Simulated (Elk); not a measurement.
# Which kernel shows the exciton? All-electron spectra of InP (F-43m), part 2 of 2

Aim: the absorption spectrum of InP (F-43m) from independent particles, RPA, two TDDFT kernels and the Bethe-Salpeter equation.

Elk 11.2.3 (patched build); PBE with a scissors shift, linear response and BSE, all-electron APW+lo. Known limits of the many-body steps: not at the basis limit; coarse k mesh; bindings not settled in the k mesh.

So far. Step 7 (Bootstrap kernel): ε(0) = 11.97, tallest peak 29.9 at 5.30 eV. Step 8 (Adiabatic LDA kernel): ε(0) = 11.29, tallest peak 31.3 at 5.30 eV.

The database entry behind the starting cell differs from later determinations by our own check (0.1 to 0.3 % short, probably kX units), so it need not match the best structure at ambient conditions.

## (10) BSE

Level of this step: Bethe-Salpeter equation on PBE with a scissors shift, all-electron APW+lo (Elk).

Light makes an electron and a hole together. The Bethe-Salpeter equation adds their screened attraction and their exchange, in a window of bands around the gap.

Input file elk.in:

```
tasks
  185
  186
  187

xctype
  20

rgkmax
  8.5

gmaxvr
  18.0

lmaxapw
  10

lmaxo
  8

nxlo
  2

lorbcnd
  .true.

autolinengy
  .true.

tshift
  .false.

ngridk
  4 4 4

vkloff
  0.05 0.15 0.25

nempty
  10

swidth
  0.00551

scissor
  0.03667

gmaxrf
  2.5

wplot
  214 100 0
  0.0 0.3935

optcomp
  1 1
  2 2
  3 3

nvbse
  3

ncbse
  3

sppath
  './'

avec
  -0.0000000000 5.5378424082 5.5378424082
  5.5378424082 -0.0000000000 5.5378424082
  5.5378424082 5.5378424082 -0.0000000000

atoms
  2
  'In.in'
  1
  0.0000000000 0.0000000000 0.0000000000
  'P.in'
  1
  0.2500000000 0.2500000000 0.2500000000
```

On the command line:

```console
OMP_NUM_THREADS=8 elk > log
```

Numbers of over 12 decimals in the logs are rounded to 6 here.

Output:

```text
┌─────────────────────────────────┐
│ Elk code version 11.2.3 started │
└─────────────────────────────────┘

Info(readinput): the functional depends on the density's gradient
 muffin-tin radial points multiplied by    2.00000
 (not where nrmtscf is given)

┌────────────────────┐
│ Current task : 185 │
└────────────────────┘
Info(checkmt): changed muffin-tin radius of species 1 (In) from   2.6000 to   2.5707
Info(checkmt): changed muffin-tin radius of species 2 (P) from   2.2000 to   2.1752

Info(writehmlbse): setting up BSE Hamiltonian matrix
Info(hmlxbse): 2 of 64 k-points
Info(hmlxbse): 1 of 64 k-points
[... further progress lines ...]

Info(writehmlbse): BSE Hamiltonian matrix written to HMLBSE.OUT

┌────────────────────┐
│ Current task : 186 │
└────────────────────┘
Info(writeevbse): diagonalising the BSE Hamiltonian matrix

Info(writeevbse):
 BSE eigenvectors and eigenvalues written to EVBSE.OUT
 BSE eigenvalues written to EIGVAL_BSE.OUT

┌────────────────────┐
│ Current task : 187 │
└────────────────────┘

Info(dielectric_bse):
 dielectric tensor written to EPSILON_BSE_ij.OUT
 for components
  i = 1, j = 1
  i = 2, j = 2
  i = 3, j = 3

┌──────────────────┐
│ Elk code stopped │
└──────────────────┘
```

It took 21 s on 8 threads of Arm Neoverse V2, shared host; peak memory 0.21 GiB; 2.9 min of CPU time.

ε(0) = 12.86, tallest peak 33.9 at 3.20 eV; lowest state 1.961 eV.

The ε₂, BSE has structure finer than the step of the table below, so its rows give means over 1 eV, whole bins alone (the curve runs from 0 to 10.7 eV). Peaks (eV: height): 2.0: 15.7, 3.2: 33.9, 4.8: 29.6.

Broadening 0.15 eV; scissors 1.00 eV from TB09; shifted mesh; transition window only; mean of xx, yy and zz. Limits: finite bands, cutoff and mesh; coarse k mesh; exciton not shown settled in the k mesh. The ε₂, BSE by photon energy; means over each step:

| photon energy (eV) | ε₂, BSE |
| --- | --- |
| 1 | 0.675 |
| 2 | 7.21 |
| 3 | 18.1 |
| 4 | 8.66 |
| 5 | 19.7 |
| 6 | 5.01 |
| 7 | 4.39 |
| 8 | 2.80 |
| 9 | 1.87 |
| 10 | 0.829 |

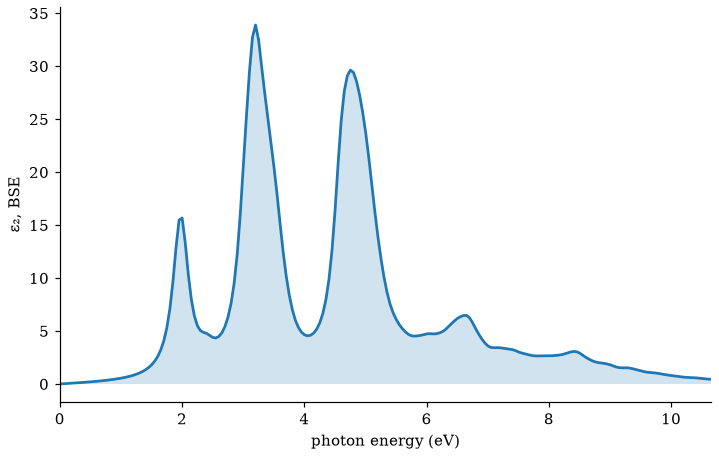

ε₂, BSE, plotted against photon energy.

## (11) BSE, triplet (no exchange term)

Changes to elk.in since step 10:

```diff
@@ -65,2 +65,5 @@
 
+hxbse
+  .false.
+
 sppath
```

On the command line:

```console
OMP_NUM_THREADS=8 elk > log
```

Output:

```text
┌─────────────────────────────────┐
│ Elk code version 11.2.3 started │
└─────────────────────────────────┘

Info(readinput): the functional depends on the density's gradient
 muffin-tin radial points multiplied by    2.00000
 (not where nrmtscf is given)

┌────────────────────┐
│ Current task : 185 │
└────────────────────┘
Info(checkmt): changed muffin-tin radius of species 1 (In) from   2.6000 to   2.5707
Info(checkmt): changed muffin-tin radius of species 2 (P) from   2.2000 to   2.1752

Info(writehmlbse): setting up BSE Hamiltonian matrix
Info(hmldbse): 1 of 64 k-points
Info(hmldbse): 3 of 64 k-points
[... further progress lines ...]

Info(writehmlbse): BSE Hamiltonian matrix written to HMLBSE.OUT

┌────────────────────┐
│ Current task : 186 │
└────────────────────┘
Info(writeevbse): diagonalising the BSE Hamiltonian matrix

Info(writeevbse):
 BSE eigenvectors and eigenvalues written to EVBSE.OUT
 BSE eigenvalues written to EIGVAL_BSE.OUT

┌────────────────────┐
│ Current task : 187 │
└────────────────────┘

Info(dielectric_bse):
 dielectric tensor written to EPSILON_BSE_ij.OUT
 for components
  i = 1, j = 1
  i = 2, j = 2
  i = 3, j = 3

┌──────────────────┐
│ Elk code stopped │
└──────────────────┘
```

It took 15 s on 8 threads; peak memory 0.2 GiB.

The lowest triplet lies at 1.936 eV; without spin-orbit coupling triplets are dark, so no spectrum is read.

## (12) BSE, no direct term

Changes to elk.in since step 11:

```diff
@@ -65,3 +65,3 @@
 
-hxbse
+hdbse
   .false.
```

On the command line:

```console
OMP_NUM_THREADS=8 elk > log
```

Output:

```text
┌─────────────────────────────────┐
│ Elk code version 11.2.3 started │
└─────────────────────────────────┘

Info(readinput): the functional depends on the density's gradient
 muffin-tin radial points multiplied by    2.00000
 (not where nrmtscf is given)

┌────────────────────┐
│ Current task : 185 │
└────────────────────┘
Info(checkmt): changed muffin-tin radius of species 1 (In) from   2.6000 to   2.5707
Info(checkmt): changed muffin-tin radius of species 2 (P) from   2.2000 to   2.1752

Info(writehmlbse): setting up BSE Hamiltonian matrix
Info(hmlxbse): 1 of 64 k-points
Info(hmlxbse): 2 of 64 k-points
[... further progress lines ...]

Info(writehmlbse): BSE Hamiltonian matrix written to HMLBSE.OUT

┌────────────────────┐
│ Current task : 186 │
└────────────────────┘
Info(writeevbse): diagonalising the BSE Hamiltonian matrix

Info(writeevbse):
 BSE eigenvectors and eigenvalues written to EVBSE.OUT
 BSE eigenvalues written to EIGVAL_BSE.OUT

┌────────────────────┐
│ Current task : 187 │
└────────────────────┘

Info(dielectric_bse):
 dielectric tensor written to EPSILON_BSE_ij.OUT
 for components
  i = 1, j = 1
  i = 2, j = 2
  i = 3, j = 3

┌──────────────────┐
│ Elk code stopped │
└──────────────────┘
```

It took 6.3 s on 8 threads; peak memory 0.21 GiB.

ε(0) = 10.72, tallest peak 30.5 at 5.40 eV; lowest state 2.199 eV.

## (13) BSE, fewer transitions

Changes to elk.in since step 12:

```diff
@@ -60,9 +60,6 @@
 nvbse
-  3
+  2
 
 ncbse
-  3
-
-hdbse
-  .false.
+  2
```

On the command line:

```console
OMP_NUM_THREADS=8 elk > log
```

Output:

```text
┌─────────────────────────────────┐
│ Elk code version 11.2.3 started │
└─────────────────────────────────┘

Info(readinput): the functional depends on the density's gradient
 muffin-tin radial points multiplied by    2.00000
 (not where nrmtscf is given)

┌────────────────────┐
│ Current task : 185 │
└────────────────────┘
Info(checkmt): changed muffin-tin radius of species 1 (In) from   2.6000 to   2.5707
Info(checkmt): changed muffin-tin radius of species 2 (P) from   2.2000 to   2.1752

Info(writehmlbse): setting up BSE Hamiltonian matrix
Info(hmlxbse): 1 of 64 k-points
Info(hmlxbse): 2 of 64 k-points
[... further progress lines ...]

Info(writehmlbse): BSE Hamiltonian matrix written to HMLBSE.OUT

┌────────────────────┐
│ Current task : 186 │
└────────────────────┘
Info(writeevbse): diagonalising the BSE Hamiltonian matrix

Info(writeevbse):
 BSE eigenvectors and eigenvalues written to EVBSE.OUT
 BSE eigenvalues written to EIGVAL_BSE.OUT

┌────────────────────┐
│ Current task : 187 │
└────────────────────┘

Info(dielectric_bse):
 dielectric tensor written to EPSILON_BSE_ij.OUT
 for components
  i = 1, j = 1
  i = 2, j = 2
  i = 3, j = 3

┌──────────────────┐
│ Elk code stopped │
└──────────────────┘
```

The job ended after 14 s (8 threads; peak memory 0.19 GiB).

ε(0) = 11.99, tallest peak 33.3 at 3.20 eV; lowest state 1.962 eV.

## (14) BSE, beyond Tamm-Dancoff

Changes to elk.in since step 13:

```diff
@@ -60,6 +60,9 @@
 nvbse
-  2
+  3
 
 ncbse
-  2
+  3
+
+bsefull
+  .true.
```

On the command line:

```console
OMP_NUM_THREADS=8 elk > log
```

Output:

```text
┌─────────────────────────────────┐
│ Elk code version 11.2.3 started │
└─────────────────────────────────┘

Info(readinput): the functional depends on the density's gradient
 muffin-tin radial points multiplied by    2.00000
 (not where nrmtscf is given)

┌────────────────────┐
│ Current task : 185 │
└────────────────────┘
Info(checkmt): changed muffin-tin radius of species 1 (In) from   2.6000 to   2.5707
Info(checkmt): changed muffin-tin radius of species 2 (P) from   2.2000 to   2.1752

Info(writehmlbse): setting up BSE Hamiltonian matrix
Info(hmlxbse): 1 of 64 k-points
Info(hmlxbse): 2 of 64 k-points
[... further progress lines ...]

Info(writehmlbse): BSE Hamiltonian matrix written to HMLBSE.OUT

┌────────────────────┐
│ Current task : 186 │
└────────────────────┘
Info(writeevbse): diagonalising the BSE Hamiltonian matrix

Info(writeevbse):
 BSE eigenvectors and eigenvalues written to EVBSE.OUT
 BSE eigenvalues written to EIGVAL_BSE.OUT

┌────────────────────┐
│ Current task : 187 │
└────────────────────┘

Info(dielectric_bse):
 dielectric tensor written to EPSILON_BSE_ij.OUT
 for components
  i = 1, j = 1
  i = 2, j = 2
  i = 3, j = 3

┌──────────────────┐
│ Elk code stopped │
└──────────────────┘
```

Elapsed: 38 s, on 8 threads; peak memory 0.22 GiB.

ε(0) = 12.87, tallest peak 33.9 at 3.20 eV; lowest state 1.960 eV.

## (15) BSE, a keyword of another program

Changes to elk.in since step 14:

```diff
@@ -65,4 +65,4 @@
 
-bsefull
-  .true.
+nbandso
+  4
```

On the command line:

```console
OMP_NUM_THREADS=8 elk > log
```

Output:

```text
┌─────────────────────────────────┐
│ Elk code version 11.2.3 started │
└─────────────────────────────────┘

Error(readinput): invalid block name : nbandso
```

Run time: 0.01 s. Hardware: 8 threads; peak memory 0.05 GiB.

The run stopped with an error after 0.01 s.

The program's words: Error(readinput): invalid block name : nbandso

The fault put into this input: a keyword that this program doesn't know.

## (16) The spectra together

All on the shifted 4×4×4 mesh, broadened by 0.15 eV. Times are wall times on 8 threads of Arm Neoverse V2, shared host, good to a factor of about two. BSE times leave out the screening step.

| level | ε(0) | tallest peak (eV) | height | lowest state (eV) | binding (eV) | time |
| --- | --- | --- | --- | --- | --- | --- |
| independent particles | 11.75 | 5.30 | 35.4 | - | - | 1.3 s |
| RPA with local fields | 11.14 | 5.35 | 30.1 | - | - | 2.5 s |
| bootstrap kernel | 11.97 | 5.30 | 29.9 | - | - | 2.5 s |
| adiabatic LDA kernel | 11.29 | 5.30 | 31.3 | - | - | 4.2 s |
| BSE | 12.86 | 3.20 | 33.9 | 1.961 | 0.221 | 21 s |
| BSE, triplet (no exchange term) | - | - | - | 1.936 | 0.246 | 15 s |
| BSE, no direct term | 10.72 | 5.40 | 30.5 | 2.199 | -0.017 | 6.3 s |
| BSE, fewer transitions | 11.99 | 3.20 | 33.3 | 1.962 | 0.220 | 14 s |
| BSE, beyond Tamm-Dancoff | 12.87 | 3.20 | 33.9 | 1.960 | 0.221 | 38 s |

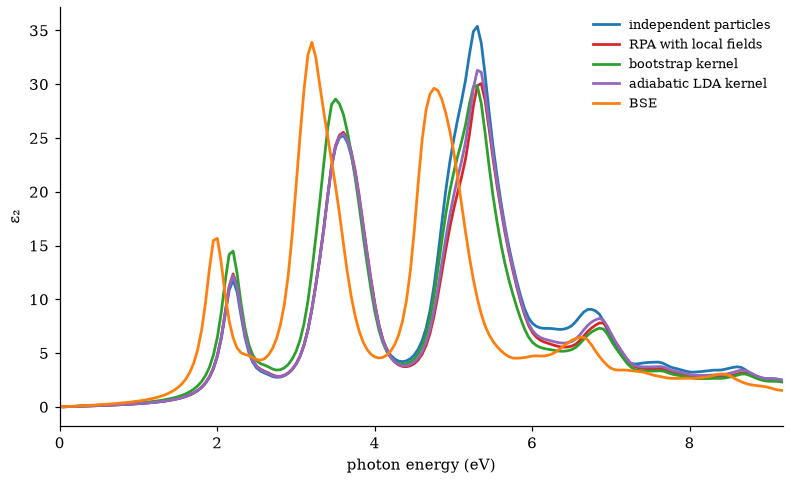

ε₂ at each level.

## (17) Summary of results

```json
{
 "PBE gap": "0.71 eV",
 "TB09 gap": "1.71 eV (loop not fully converged; the shift rests on it)",
 "lowest exciton, BSE": "1.96 eV (not settled in the k mesh)",
 "kernel nearest to BSE": "bootstrap kernel"
}
```

Judged by the weight under ε₂ up to 1 eV above the direct gap, bootstrap kernel comes nearest to BSE (57 % of it); the others hold 47 % (RPA with local fields), 46 % (adiabatic LDA kernel) and 45 % (independent particles). BSE puts the lowest exciton at 1.96 eV, 0.22 eV under the least direct gap on this mesh; one mesh cell's Coulomb term is 0.25 eV, so the binding is not shown settled. Local fields lower ε(0) from 11.75 to 11.14. BSE gives 12.86 from its narrow window of bands, against 10.72 without the direct term. No kernel puts its tallest peak under the direct gap; smaller peaks under it are not judged by this test. The variant «triplet (no exchange term)» moves the lowest state by −0.025 eV. The variant «no direct term» moves the lowest state by +0.238 eV. The variant «fewer transitions» moves the lowest state by under 1 meV. The variant «beyond Tamm-Dancoff» moves the lowest state by under 1 meV. The mesh is coarse, so peak shapes are jagged and only trends between levels carry over. The shifted mesh breaks the symmetry, so axes that should agree can differ.

[Paths, hosts, dates, memory and timing lines, banners, echoed tables and standing remarks are left out of the program output.]

[Logs are printed without paths, hosts, clocks, repeated set-up lines and the standing remarks that a program may print on its own settings, such as how far it seeks lower states.]

[Runs of the session that timed out or met a known fault of the program may be left out.]

[Hosts, paths, dates, database ids (printed as entryN), source tags and the programs' standing remarks are cut or masked in the printed files.]
